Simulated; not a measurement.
**Gd2Sn2O7: which magnetic order is lowest**

Wanted: the moments of Gd2Sn2O7 and the energy of each order that was tried.

Program: an electronic-structure code. Level of theory: PBEsol with U = 6 eV on Gd f; plane-wave spin-polarised DFT, collinear, default PAW files, self-consistent single point. Results are calculated unless marked as measured.

**What experiment says.**

“Magnetic ordering in Gd2Sn2O7: the archetypal Heisenberg pyrochlore antiferromagnet” (2006, arxiv:cond-mat/0602138) reports for Gd2Sn2O7, pyrochlore, by powder neutron diffraction, Rietveld refinement (160Gd-enriched powder, 0.1 K): moment (ordered moment per Gd3+) 6 ± 1 μB [Imprecise: scaled from magnetic to nuclear peaks, with uncertain Gd isotopic composition …].

This is a report of a sequence of runs, with most program output left out.

**1. The structure**

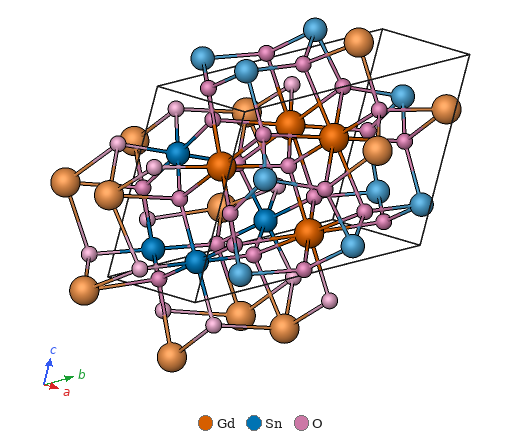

The cell as given, slightly off an axis (gadolinium orange, tin blue, oxygen pink). Some periodic images of atoms are drawn too.

**2. Run 1 (ferro ++++)**

The first start has every moment pointing the same way.

File input.yaml:

```yaml
crystal:
  lattice:
    - [0.0, 5.24458953, 5.24458953]
    - [5.24458953, 0.0, 5.24458953]
    - [5.24458953, 5.24458953, 0.0]
  atoms:
    - { symbol: Gd, position: [0.625, 0.625, 0.625], spin: 7.0 }
    - { symbol: Gd, position: [0.125, 0.625, 0.625], spin: 7.0 }
    - { symbol: Gd, position: [0.625, 0.625, 0.125], spin: 7.0 }
    - { symbol: Gd, position: [0.625, 0.125, 0.625], spin: 7.0 }
    - { symbol: Sn, position: [0.125, 0.125, 0.125] }
    - { symbol: Sn, position: [0.625, 0.125, 0.125] }
    - { symbol: Sn, position: [0.125, 0.125, 0.625] }
    - { symbol: Sn, position: [0.125, 0.625, 0.125] }
    - { symbol: O, position: [0.5, 0.5, 0.5] }
    - { symbol: O, position: [0.75, 0.75, 0.75] }
    - { symbol: O, position: [0.78923676, 0.78923676, 0.21076324] }
    - { symbol: O, position: [0.03923676, 0.03923676, 0.46076324] }
    - { symbol: O, position: [0.21076324, 0.78923676, 0.21076324] }
    - { symbol: O, position: [0.21076324, 0.78923676, 0.78923676] }
    - { symbol: O, position: [0.78923676, 0.21076324, 0.21076324] }
    - { symbol: O, position: [0.78923676, 0.21076324, 0.78923676] }
    - { symbol: O, position: [0.21076324, 0.21076324, 0.78923676] }
    - { symbol: O, position: [0.46076324, 0.03923676, 0.03923676] }
    - { symbol: O, position: [0.03923676, 0.46076324, 0.46076324] }
    - { symbol: O, position: [0.46076324, 0.46076324, 0.03923676] }
    - { symbol: O, position: [0.46076324, 0.03923676, 0.46076324] }
    - { symbol: O, position: [0.03923676, 0.46076324, 0.03923676] }
magnetization:
  spin_polarized: true
kpoints:
  mp_grid: { grid: [6, 6, 6] }
hamiltonian:
  xc: pbesol
  hubbard: { sites: [{ species: Gd, l: f, u_eff: 6.0 }] }
scf:
  occupations: { method: fermi_dirac, width: 0.02 }
  lower_state_search: "off"
checkpoint:
  write: ground.run
  compress: false
  write_wavefunctions: false
  write_every: 100000
```

The run is started by

```
dft run input.yaml --threads 32 --pin off --max-ram 143360MiB --backend cuda --events-out ev --progress --plain --runs-dir out
```

The job ended after 3.2 s (1 × NVIDIA GB200 with 32 threads of Arm Neoverse V2, shared host; peak memory 1.3 GiB).

Site moment by atom:

```csv
atom,site moment (μB)
Gd1,6.85
Gd2,6.85
Gd3,6.85
Gd4,6.85
Sn5,0.00
Sn6,0.00
Sn7,0.00
Sn8,0.00
O9,-0.03
O10,-0.03
O11,-0.01
O12,-0.01
O13,-0.01
O14,-0.01
O15,-0.01
O16,-0.01
O17,-0.01
O18,-0.01
O19,-0.01
O20,-0.01
O21,-0.01
O22,-0.01
```

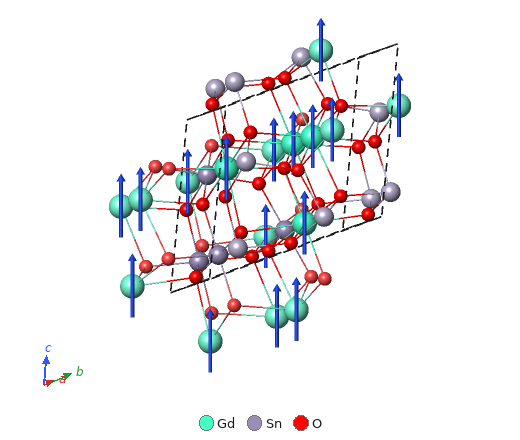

Site moment as arrows, the longest 6.85 μB. Up and down stand for the sign. Arrows give size and sign along the axis of quantisation, drawn up and down the page. Some periodic images of atoms are drawn too.

The run ends ferromagnetic, with moments up to 6.85 μB.

**3. Order 2, typed as antiferro ++−−**

Opposed moments come next; the k mesh has the same density, so that energies compare.

Changes to input.yaml since step 2:

```diff
@@ -8,4 +8,4 @@
     - { symbol: Gd, position: [0.125, 0.625, 0.625], spin: 7.0 }
-    - { symbol: Gd, position: [0.625, 0.625, 0.125], spin: 7.0 }
-    - { symbol: Gd, position: [0.625, 0.125, 0.625], spin: 7.0 }
+    - { symbol: Gd, position: [0.625, 0.625, 0.125], spin: -7.0 }
+    - { symbol: Gd, position: [0.625, 0.125, 0.625], spin: -7.0 }
     - { symbol: Sn, position: [0.125, 0.125, 0.125] }
```

Run time: 3.9 s. Hardware: 1 × NVIDIA GB200 with 32 threads; peak memory 1.8 GiB; 43 s of CPU time.

Site moment by atom:

```csv
atom,site moment (μB)
Gd1,6.84
Gd2,6.84
Gd3,-6.84
Gd4,-6.84
Sn5,0.00
Sn6,0.00
Sn7,0.00
Sn8,0.00
O9,0.00
O10,0.00
O11,0.00
O12,0.00
O13,0.00
O14,-0.01
O15,0.01
O16,0.00
O17,0.00
O18,0.01
O19,-0.01
O20,0.00
O21,0.00
O22,0.00
```

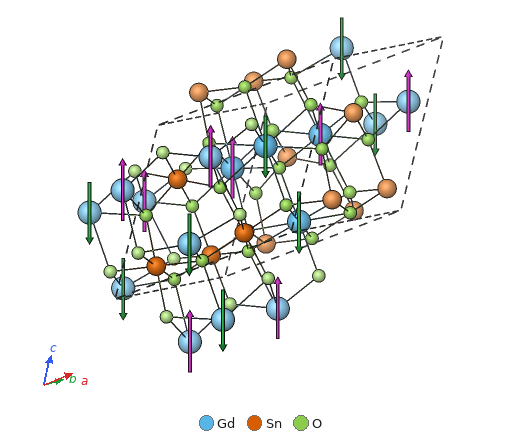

Site moment as arrows, the longest 6.84 μB. Up and down stand for the sign. Arrows give size and sign along the axis of quantisation, drawn up and down the page. The two directions have two colours. Some periodic images of atoms are drawn too.

The run ends antiferromagnetic, with moments up to 6.84 μB, 0.198 meV an atom below the first run in free energy.

**4. Run 3 (ferri +++−)**

The density is converged from the given moments; the state reached depends on that start.

Changes to input.yaml since step 3:

```diff
@@ -8,3 +8,3 @@
     - { symbol: Gd, position: [0.125, 0.625, 0.625], spin: 7.0 }
-    - { symbol: Gd, position: [0.625, 0.625, 0.125], spin: -7.0 }
+    - { symbol: Gd, position: [0.625, 0.625, 0.125], spin: 7.0 }
     - { symbol: Gd, position: [0.625, 0.125, 0.625], spin: -7.0 }
```

The job ended after 3.7 s (1 × NVIDIA GB200 with 32 threads; peak memory 1.6 GiB).

Site moment by atom:

```csv
atom,site moment (μB)
Gd1,6.85
Gd2,6.85
Gd3,6.85
Gd4,-6.84
Sn5,0.00
Sn6,0.00
Sn7,0.00
Sn8,0.00
O9,-0.01
O10,-0.01
O11,-0.01
O12,0.00
O13,-0.01
O14,-0.01
O15,0.00
O16,0.00
O17,0.00
O18,0.00
O19,-0.01
O20,-0.01
O21,0.00
O22,-0.01
```

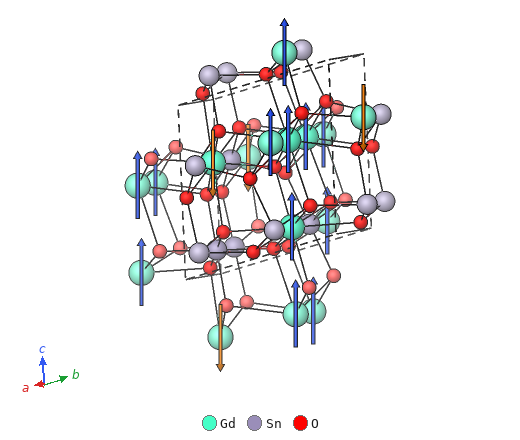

Site moment as arrows, the longest 6.85 μB. Up and down stand for the sign. Arrows give size and sign along the axis of quantisation, drawn up and down the page. The two directions have two colours. Some periodic images of atoms are drawn too.

The run ends ferrimagnetic, with moments up to 6.85 μB, 0.149 meV an atom below the first run in free energy.

**5. Ranking**

Lowest of the starts tried; no proof of the ground state. Ranking, by row:

```csv
typed order,final state,order kept,energy over the lowest (meV an atom),energy (meV a magnetic atom),largest moment (μB),net moment (μB a cell),atoms
antiferro ++--,antiferromagnetic,yes,0,0,6.845,0,22
ferri +++-,ferrimagnetic,yes,0.05,0.273,6.845,14,22
ferro ++++,ferromagnetic,yes,0.198,1.09,6.845,28,22
```

**6. Do the couplings give these energies?**

Couplings from a run on the lowest state (constrained moments), the nearest shells, then any above a tenth of the largest J:

```csv
pair,distance (Å),mean J (meV),range within the shell (meV)
Gd–Gd,3.71,-0.126,0.069
Gd–Gd,6.42,-0.00106,0
Gd–Gd,7.42,4.7e-4,0
```

With E = −Σ J e·e over ordered pairs, summed pair by pair out to 8.29 Å, the orders cost (meV a magnetic atom):

```csv
typed order,self-consistent,from the couplings
antiferro ++--,0.0,0.0
ferri +++-,0.3,0.4
ferro ++++,1.1,1.2
```

**7. What came out**

| Property | Result |
| --- | --- |
| lowest state found | antiferromagnetic (typed antiferro ++−−) |
| largest site moment in that state | 6.84 μB |
| net moment a cell in that state | 0 μB |
| next state | ferrimagnetic, 0.273 meV a magnetic atom higher |

Of the runs that finished, the antiferromagnetic state from the start «antiferro ++−−» lies lowest, with moments up to 6.84 μB, 0.27 meV a magnetic atom below the next, a ferrimagnetic state. The two lowest states lie so close that the mesh, the functional or spin–orbit coupling could swap them. The moments on Gd change by no more than 1 % between the orders, so they keep their size. The couplings rank the orders as the self-consistent runs do; the largest miss is 0.169 meV, on an order at 0.273 meV.

**Limits.** Only 3 distinct end states were reached, which is no proof of the ground state: further patterns and wavevectors are not in the ranking. Computed site moments are spin alone, inside a sphere; measured ones hold the orbital part as well. The cell is a computed entry of a database, at its computed volume; whether it is the phase that this substance takes at low temperature was not checked, so the results belong to this structure alone. The program's own search for lower states was off in the run that this rests on. The 4f shell is half filled, so it carries no orbital moment to first order.

Calculation against experiment:

| quantity | measured | PBEsol with U = 6 eV on Gd f |
| --- | --- | --- |
| moment (Gd) (μB) | 6 | 6.84 (+14.1 %) |

Measured values from arxiv:cond-mat/0602138 (2006).

How well it matches: The moment is off by +14.1 %. No cell relaxation is part of this session.

[Logs and program files are shortened in this print: banners, set-up blocks, solver, clock and traceback lines can be left out without a mark of their own.]

[Logs are printed without paths, hosts, clocks, repeated set-up lines and the standing remarks that a program may print on its own settings, such as how far it seeks lower states.]

[Hosts, paths, dates, database ids (printed as entryN), source tags and the programs' standing remarks are cut or masked in the printed files.]

[Where a cell is said to come from a database of computed structures, the database is the Materials Project.]
